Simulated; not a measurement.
**Bands, cutoff and cost in G0W0 for As2O3 (layers cut from the bulk crystal)**

How do accuracy and time trade against each other in G0W0 on As2O3 (layers cut from the bulk crystal)?

Calculated with an electronic-structure code; G0W0 on PBE, plane waves, PAW; PAW set soft_1.

## 1. Starting point

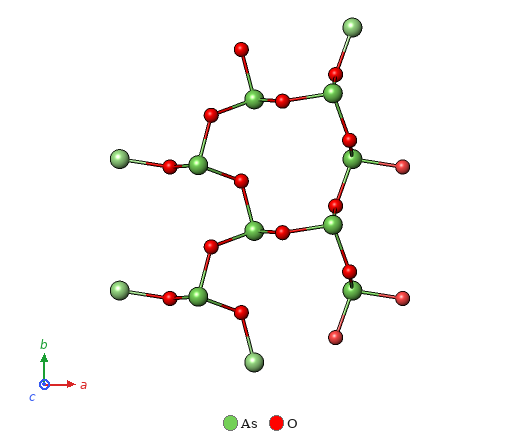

Start, viewed from above; arsenic green, oxygen red. 1×2×1 cells are drawn. Some periodic images of atoms are drawn too.

The cell holds 10 atoms: 4 As and 6 O. Cell: a = 8.198 Å, b = 4.633 Å, c = 27.500 Å, α = 90.0°, β = 90.0°, γ = 90.0°. It derives from As2O3. Vacuum lies along c.

The structure was relaxed with PBE-D3(BJ). The runs that relaxed it are not among those shown. The Coulomb interaction is cut off across the vacuum.

## 2. 117 empty bands, screening to 13.5 eV

G0W0 replaces the xc potential by the self-energy, built once from these orbitals. Only a window of levels is corrected, while the sums run over the empty bands that the input names. This step takes PAW set soft_1 files.

File input.yaml:

```yaml
crystal:
  lattice:
    - [8.1980617427, 0.0, 0.0]
    - [0.0, 4.6331604154, 0.0]
    - [0.0, 0.0, 27.5]
  atoms:
    - { symbol: As, position: [0.9488585747, 0.2116722287, 0.4605879361] }
    - { symbol: O, position: [0.1648331314, 0.1516713201, 0.4609818507] }
    - { symbol: O, position: [0.8767442571, 0.8543001916, 0.4772318973] }
    - { symbol: As, position: [0.5269212276, 0.6654446522, 0.4830646808] }
    - { symbol: O, position: [0.4713714786, 0.0441316074, 0.4865871323] }
    - { symbol: O, position: [0.3421023774, 0.5441316074, 0.5134128677] }
    - { symbol: As, position: [0.2865526284, 0.1654446522, 0.5169353192] }
    - { symbol: O, position: [0.9367295989, 0.3543001916, 0.5227681027] }
    - { symbol: O, position: [0.6486407246, 0.6516713201, 0.5390181493] }
    - { symbol: As, position: [0.8646152813, 0.7116722287, 0.5394120639] }
  periodic: [true, true, false]
kpoints:
  mp_grid: { grid: [2, 4, 1] }
hamiltonian:
  xc: pbe
  pseudopotentials: { kind: paw, paw: { folder: soft_1 } }
scf:
  occupations: { method: fixed }
gw:
  n_empty_bands: 117
  ecut_chi: 13.5
  qp_bands: [v3, c3]
  qp_kpoints: band_edges
  screening: { model: contour_deformation }
```

Command:

```console
$ dft run input.yaml --threads 4 --pin off --max-ram 17510MiB --backend cpu --events-out ev --progress --plain --runs-dir out
```

Numbers of over 12 decimals in the logs are rounded to 6 here.

Log:

```text
Engine: dft, aarch64-unknown-linux-gnu
Pseudopotentials: kind: paw
Pseudopotential: As, paw, valence charge 15, recommended cutoff 420 eV (normal), soft_1/As.paw
Pseudopotential: O, paw, valence charge 6, recommended cutoff 420 eV (normal), soft_1/O.paw
Functional definition: PBE
  parameter kappa = 0.804
  parameter beta = 0.066725
  exchange = pbe_x(kappa = kappa, mu = beta*pi^2/3)
  correlation = pbe_c(beta = beta)
Crystal: 10 atoms, lattice volume = 1044.531 Å³
Basis set: ecut = 420 eV, 20439 PW (Γ)
Bands: 58, of which v1, the nominal top of the filled ones, is band 48 counted from 1 (47 counted from 0)
Symmetry: 2 space group operations
Space group: P21 (ITA 4), of the structure as read, at distance tolerance 1.0e-4 Å
k-points: 6 of 8 (time reversal used)
Non-local potential: As, projectors of the file, l = 0: 2, l = 1: 2, l = 2: 3, l = 3: 1
Non-local potential: O, projectors of the file, l = 0: 2, l = 1: 2, l = 2: 1
PAW form: soft (Blöchl's): semilocal exchange-correlation on the pseudo side does not see the compensation charge
PAW one-centre angular grid: As, 590 points (default); XC on 64 Gauss nodes
PAW one-centre angular grid: O, 110 points (default); XC on 64 Gauss nodes
Initial density: superposition of atomic densities (neutral atoms: chi_scale 0, normalization atom)
Initial wavefunctions: pseudopotential atomic-orbital guess
Functional: x = pbe(κ = 0.804, μ = 0.219515), c = pbe(β = 0.066725)
SCF iter   1: F=—  HF=-22835.692923 eV  |F-HF|=—  |Δ(HF+E_count)|=         —  Δρ=5.79e-2  dr2=3.52e1  ethr=3.10e-3  ⟨swp⟩=6.0  Hψ=1233  notcnv=0  defer=39
preconditioner: auto → Resta (q_TF=auto, 1.833 Å⁻¹)  ε∞=1.5  [insulator: Δε(μ)=5.175 eV  Ē_g=10.799 eV  n_scr=122 (ndim 8)  ℏωp=7.6 eV  f_vac=0.803  ε∞_Penn≈1.5  vacuum switching on, ρ_ref=8.5e-3 e/Å³]
SCF iter   2: F=—  HF=-22828.616460 eV  |F-HF|=—  |Δ(HF+E_count)|=    7.08e0  Δρ=3.85e-2  dr2=9.60e0  ethr=3.10e-3  ⟨swp⟩=4.0  Hψ=773  notcnv=0  defer=44
SCF iter   3: F=—  HF=-22826.376851 eV  |F-HF|=—  |Δ(HF+E_count)|=    2.24e0  Δρ=9.13e-3  dr2=5.00e-1  ethr=3.10e-3  ⟨swp⟩=3.0  Hψ=636  notcnv=0  defer=46
SCF iter   4: F=—  HF=-22826.338763 eV  |F-HF|=—  |Δ(HF+E_count)|=   3.81e-2  Δρ=4.36e-3  dr2=1.96e-1  ethr=5.21e-4  ⟨swp⟩=3.0  Hψ=608  notcnv=0  defer=47
SCF iter   5: F=—  HF=-22826.302610 eV  |F-HF|=—  |Δ(HF+E_count)|=   3.62e-2  Δρ=1.56e-3  dr2=2.37e-2  ethr=2.04e-4  ⟨swp⟩=3.0  Hψ=532  notcnv=0  defer=48
SCF iter   6: F=—  HF=-22826.297812 eV  |F-HF|=—  |Δ(HF+E_count)|=   4.80e-3  Δρ=3.56e-4  dr2=7.36e-4  ethr=2.47e-5  ⟨swp⟩=2.3  Hψ=496  notcnv=0  defer=48
SCF iter   7: F=—  HF=-22826.298110 eV  |F-HF|=—  |Δ(HF+E_count)|=   2.98e-4  Δρ=2.95e-4  dr2=7.97e-4  ethr=7.66e-7  ⟨swp⟩=3.0  Hψ=618  notcnv=0  defer=48
SCF iter   8: F=—  HF=-22826.297983 eV  |F-HF|=—  |Δ(HF+E_count)|=   1.27e-4  Δρ=4.54e-5  dr2=2.14e-5  ethr=7.66e-7  ⟨swp⟩=2.0  Hψ=472  notcnv=0  defer=48
SCF iter   9: F=—  HF=-22826.297984 eV  |F-HF|=—  |Δ(HF+E_count)|=   9.21e-7  Δρ=1.75e-5  dr2=2.42e-6  ethr=2.23e-8  ⟨swp⟩=2.3  Hψ=508  notcnv=0  defer=43
SCF iter  10: F=-22826.297984 eV  HF=-22826.297984 eV  |F-HF|=1.05e-8  |Δ(HF+E_count)|=   2.27e-7  Δρ=2.97e-6  dr2=7.57e-8  ethr=1.04e-10  ⟨swp⟩=16.0  Hψ=2011  notcnv=0
SCF 1 converged in 10 iterations: F = -22826.297984 eV  dr2 = 7.57e-8
  greatest PAW one-centre occupation: 1.000 electrons in one spin orbital (limit 2), on the As atom at site 9 (counted from 0), in its partial waves of l = 2
NSCF: frozen V_eff on 6 k-points
G₀W₀ screening: q 1/6
[... further progress lines ...]
SCF converged after 10 iterations
Free energy (F): -22826.297984 eV
Harris-Foulkes:  -22826.297984 eV  (|F-HF|=1.05e-8)
Internal energy: -22826.297984 eV  (E = F + TS)
E sigma→0 (E₀):  -22826.297984 eV
Fermi energy:    -6.189208 eV
--- Per-component energies (eV) ---
  E_band       = -2406.720110
  E_kinetic    = 1391.647263
  E_local      = -140120.351054  (includes V_loc(G=0)·N_el)
  E_nonlocal   = -1250.023042
  E_hartree    = 69561.319458
  E_xc         = -705.292020
  E_vxc        = -834.951703  (∫ρ·V_xc dr)
  E_paw        = -9033.892548  (= ΣΔE_a)
  E_vpaw       = -715.717103  (= ΣTr[D̂ρ^β])
  E_aug_tail   = 0.004536  (compensation charges beyond the density's cutoff)
  E_ewald      = 57330.289422
  E_smearing   = -0.000000  (= −TS)
  E_closure    = -0.000000  (closes the sum)
  Σ components = -22826.297984   (vs F -22826.297984, Δ=0.00e0)
--- Band table (eV; the first three rows and the last of 6) ---
  k-point 0: bands = [... 44 lower, -7.4166, -7.0291, -6.8967, -6.1892, -2.1111, -1.8089 (-1.8089°), -1.6237 (-1.6237°), -1.1084 (-1.1084°), ... 6 higher]
  k-point 1: bands = [... 44 lower, -7.3643, -7.2366, -6.9513, -6.4594, -1.8741, -1.8707, -1.5879, -1.2889 (-1.2889°), ... 6 higher]
  k-point 2: bands = [... 44 lower, -7.4927, -7.4927, -6.7849, -6.7849, -1.7918, -1.7918, -1.5530, -1.5530, ... 6 higher]
  k-point 5: bands = [... 44 lower, -7.3173, -7.3173, -6.7871, -6.7871, -1.9957, -1.9957, -1.6361, -1.6361, ... 6 higher]
  ° read free of the cell's end (the report's vacuum.weakly_bound_levels)
--- G₀W₀: contour deformation, 5 samples at zero and on the imaginary axis and 1 off it, 8 q-points, 117 empty bands' worth ---
  eigenvalues of the whole cell's RPA ε∞ on this k-mesh (on a slab, of 1 + 4πα/V) = 1.1103, 1.4664, 1.4683; static W/v taken at q = 0 is 0.785867
  bands read: the sum over 165 bands ends inside a degenerate multiplet in 2 slots, whose members it reads at an even weight; the widest, k=2: bands 165 to 166 (counted from 1) at 1/2 each
  gw.qp_kpoints: band_edges: 6 of 6 stored k-points solved, in 1 pass; an edge of the gap read off the rows below is read off those points alone
    ik  band        ε_KS         Σx   Σc(E_QP)       V_xc       Z   E_QP_lin       E_QP  E_QP is
     0    46     -7.0291   -24.6014     3.3182   -19.5633  0.8027    -8.8107    -8.7490  root
     0    47     -6.8967   -22.1519     2.5481   -18.3186  0.8179    -8.2102    -8.1818  root
     0    48     -6.1892   -22.4462     2.4193   -18.7552  0.8222    -7.4863    -7.4608  root
     0    49     -2.1111    -8.5916    -2.3011   -12.9036  0.8435    -0.0317    -0.1001  root
     0    50     -1.8089    -8.9696    -2.4612   -13.5242  0.8397     0.3615     0.2845  root
     0    51     -1.6237    -9.4903    -2.6259   -14.3980  0.8337     0.7572     0.6580  root
     1    46     -7.2366   -22.5833     2.8378   -18.2983  0.8101    -8.7242    -8.6838  root
     1    47     -6.9513   -23.1798     2.8904   -18.8080  0.8107    -8.4742    -8.4328  root
     1    48     -6.4594   -22.3542     2.4970   -18.5568  0.8191    -7.7879    -7.7597  root
     1    49     -1.8741    -8.7466    -2.3280   -13.0325  0.8411     0.1505     0.0838  root
     1    50     -1.8707    -9.6830    -2.4984   -14.2862  0.8373     0.3102     0.2341  root
     1    51     -1.5879    -8.9584    -2.5416   -13.6706  0.8374     0.6698     0.5827  root
     2    46     -7.4927   -25.2093     3.6503   -19.7234  0.7948    -9.4061    -9.3284  root
     2    47     -6.7849   -22.6388     2.6995   -18.5477  0.8142    -8.2113    -8.1765  root
     2    48     -6.7849   -22.6388     2.6995   -18.5477  0.8142    -8.2113    -8.1765  root
     2    49     -1.7918    -9.7050    -2.4621   -14.1783  0.8361     0.2896     0.2194  root
     2    50     -1.7918    -9.7050    -2.4621   -14.1783  0.8361     0.2896     0.2194  root
     2    51     -1.5530    -9.1090    -2.4539   -13.5021  0.8358     0.4538     0.3862  root
     3    46     -7.3314   -26.1795     3.8844   -20.3152  0.7915    -9.4051    -9.3113  root
     3    47     -6.6887   -21.6316     2.3574   -18.0429  0.8221    -7.9446    -7.9200  root
     3    48     -6.2455   -22.5618     2.4636   -18.8466  0.8208    -7.5222    -7.4971  root
     3    49     -2.2183    -8.8025    -2.3435   -13.2302  0.8421    -0.0606    -0.1341  root
     3    50     -2.1908    -8.7236    -2.4653   -13.2334  0.8412    -0.0773    -0.1462  root
     3    51     -1.2851    -9.5670    -2.5662   -14.2391  0.8314     0.9064     0.8208  root
[...]
4    50     -1.9987    -9.0228    -2.4069   -13.4264  0.8384     0.0660    -0.0020  root
     4    51     -1.8372    -8.9886    -2.4858   -13.5917  0.8396     0.3583     0.2800  root
     5    46     -7.3173   -24.9349     3.4894   -19.6518  0.7983    -9.1824    -9.1110  root
     5    47     -6.7871   -22.8189     2.7586   -18.6279  0.8136    -8.2569    -8.2195  root
     5    48     -6.7871   -22.8189     2.7586   -18.6279  0.8136    -8.2569    -8.2195  root
     5    49     -1.9957    -9.1613    -2.4714   -13.5896  0.8385     0.0244    -0.0388  root
     5    50     -1.9957    -9.1613    -2.4714   -13.5896  0.8385     0.0244    -0.0388  root
     5    51     -1.6361    -9.4643    -2.4552   -13.9079  0.8359     0.4237     0.3523  root
```

Run time: 82 s. Hardware: 4 threads of Arm Neoverse V1, shared host; peak memory 3.3 GiB.

Reading the cycles: dr2 is the Hartree energy of the density residual (eV), the measure of convergence; HF is the Harris–Foulkes estimate of the energy, which meets the free energy F at convergence.

Numbers from this step:

* bands summed: 165
* plane waves in the screening matrix: 123
* q-points in the mesh: 8
* G0W0 gap on the mesh: 7.315 eV
* k of the valence top: 0, 0, 0
* k of the conduction bottom: -0.5, 0, 0
* starting gap on the mesh: 3.971 eV
* Z at the valence top: 0.8222
* Z at the conduction bottom: 0.8412
* least direct G0W0 gap on the computed points: 7.351 eV

The gap on the mesh goes from 3.97 eV to 7.31 eV, a correction of +3.34 eV, though a band edge has moved to another state.

## 3. 332 empty bands, screening to 27 eV

Bands and screening cutoff are moved together, since each hides the error of the other.

input.yaml, as its differences from that of step 2:

```diff
@@ -25,4 +25,4 @@
 gw:
-  n_empty_bands: 117
-  ecut_chi: 13.5
+  n_empty_bands: 332
+  ecut_chi: 27.0
   qp_bands: [v3, c3]
```

Log:

```text
[...]
Crystal: 10 atoms, lattice volume = 1044.531 Å³
Basis set: ecut = 420 eV, 20439 PW (Γ)
Bands: 58, of which v1, the nominal top of the filled ones, is band 48 counted from 1 (47 counted from 0)
Symmetry: 2 space group operations
[...]
k-points: 6 of 8 (time reversal used)
[...]
SCF iter   1: F=—  HF=-22835.692923 eV  |F-HF|=—  |Δ(HF+E_count)|=         —  Δρ=5.79e-2  dr2=3.52e1  ethr=3.10e-3  ⟨swp⟩=6.0  Hψ=1233  notcnv=0  defer=39
[...]
SCF iter  10: F=-22826.297984 eV  HF=-22826.297984 eV  |F-HF|=1.05e-8  |Δ(HF+E_count)|=   2.27e-7  Δρ=2.97e-6  dr2=7.57e-8  ethr=1.04e-10  ⟨swp⟩=16.0  Hψ=2011  notcnv=0
SCF 1 converged in 10 iterations: F = -22826.297984 eV  dr2 = 7.57e-8
[...]
NSCF: frozen V_eff on 6 k-points
G₀W₀ screening: q 1/6
[... further progress lines ...]
SCF converged after 10 iterations
Free energy (F): -22826.297984 eV
[...]
Internal energy: -22826.297984 eV  (E = F + TS)
E sigma→0 (E₀):  -22826.297984 eV
Fermi energy:    -6.189208 eV
[...]
--- Band table (eV; the first three rows and the last of 6) ---
  k-point 0: bands = [... 44 lower, -7.4166, -7.0291, -6.8967, -6.1892, -2.1111, -1.8089 (-1.8089°), -1.6237 (-1.6237°), -1.1084 (-1.1084°), ... 6 higher]
  k-point 1: bands = [... 44 lower, -7.3643, -7.2366, -6.9513, -6.4594, -1.8741, -1.8707, -1.5879, -1.2889 (-1.2889°), ... 6 higher]
  k-point 2: bands = [... 44 lower, -7.4927, -7.4927, -6.7849, -6.7849, -1.7918, -1.7918, -1.5530, -1.5530, ... 6 higher]
  k-point 5: bands = [... 44 lower, -7.3173, -7.3173, -6.7871, -6.7871, -1.9957, -1.9957, -1.6361, -1.6361, ... 6 higher]
  ° read free of the cell's end (the report's vacuum.weakly_bound_levels)
[...]
0    46     -7.0291   -24.6014     3.7619   -19.5633  0.7789    -8.3368    -8.3053  root
     0    47     -6.8967   -22.1519     2.7567   -18.3186  0.7971    -7.9921    -7.9732  root
     0    48     -6.1892   -22.4462     2.6474   -18.7552  0.8009    -7.2489    -7.2327  root
     0    49     -2.1111    -8.5916    -2.5337   -12.9036  0.8326    -0.2843    -0.3327  root
     0    50     -1.8089    -8.9696    -2.7373   -13.5242  0.8287     0.0609     0.0083  root
     0    51     -1.6237    -9.4903    -2.9439   -14.3980  0.8217     0.4054     0.3401  root
     1    46     -7.2366   -22.5833     3.1084   -18.2983  0.7888    -8.4384    -8.4132  root
     1    47     -6.9513   -23.1798     3.2045   -18.8080  0.7887    -8.1428    -8.1186  root
[...]
5    48     -6.7871   -22.8189     3.0427   -18.6279  0.7919    -7.9580    -7.9353  root
     5    49     -1.9957    -9.1613    -2.7101   -13.5896  0.8282    -0.2334    -0.2775  root
     5    50     -1.9957    -9.1613    -2.7101   -13.5896  0.8282    -0.2334    -0.2775  root
     5    51     -1.6361    -9.4643    -2.6561   -13.9079  0.8252     0.2039     0.1514  root
```

Wall time 3.7 min (4 threads); peak memory 7.4 GiB; 14 min of CPU time.

Numbers from this step:

```
bands summed                                 : 380
plane waves in the screening matrix          : 307
q-points in the mesh                         : 8
G0W0 gap on the mesh                         : 6.810 eV
k of the valence top                         : 0, 0, 0
k of the conduction bottom                   : -0.5, 0, 0
starting gap on the mesh                     : 3.971 eV
Z at the valence top                         : 0.8009
Z at the conduction bottom                   : 0.8310
least direct G0W0 gap on the computed points : 6.856 eV
```

Against the run with 2×4×1 mesh, 117 empty bands, screening to 13.5 eV, PAW set soft_1 files, the gap moves by −0.50 eV.

[end of part 1 of 2]

[Paths, hosts, dates, memory and timing lines, banners, echoed tables and standing remarks are left out of the program output.]

[Logs are printed without paths, hosts, clocks, repeated set-up lines and the standing remarks that a program may print on its own settings, such as how far it seeks lower states.]

[Runs of the session that timed out or met a known fault of the program may be left out.]

[Cells called generated may have been cut or substituted from an entry of the Crystallography Open Database or the Materials Project.]

[Hosts, paths, dates, database ids (printed as entryN), source tags and the programs' standing remarks are cut or masked in the printed files.]
